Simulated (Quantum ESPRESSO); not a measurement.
# The crystal structure of LiNbO₃

LiNbO₃, trigonal, space group R3c (No. 161), with a = 5.191 Å and c = 14.017 Å. Cell and atoms were relaxed with PBE in Quantum ESPRESSO.

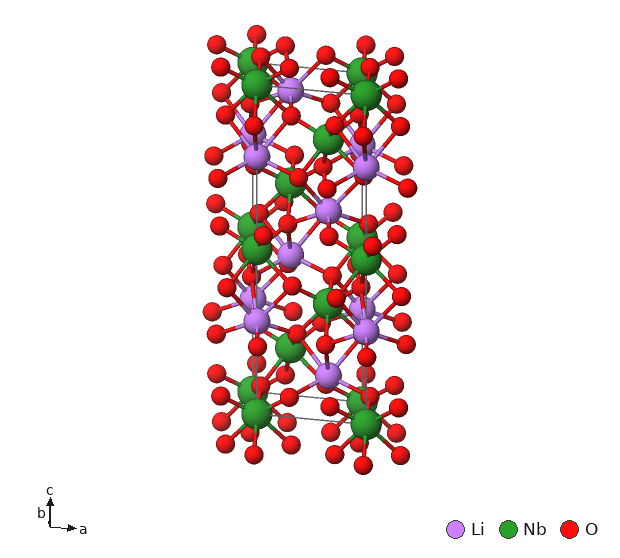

Atoms beyond the cell are drawn where they complete the neighbours of those inside.

## Questions

1. How many O atoms surround each Li, and how far away?
2. How many O atoms surround each Nb, and how far away?
3. And seen from O: to which atoms is it bound?

## Answers

1. Six O, three at 2.08 Å and three at 2.27 Å.
2. Six O, three at 1.89 Å and three at 2.16 Å.
3. To two Li and two Nb.

The run (Quantum ESPRESSO's pw.x, cell relaxation, PBE, LiNbO3, 10 atoms, k-mesh 6×6×6, cutoff 544.2 eV) took 4.4 min on 4 MPI ranks of Arm Neoverse V1, shared host.

[This study's Quantum ESPRESSO runs used version 7.5.]
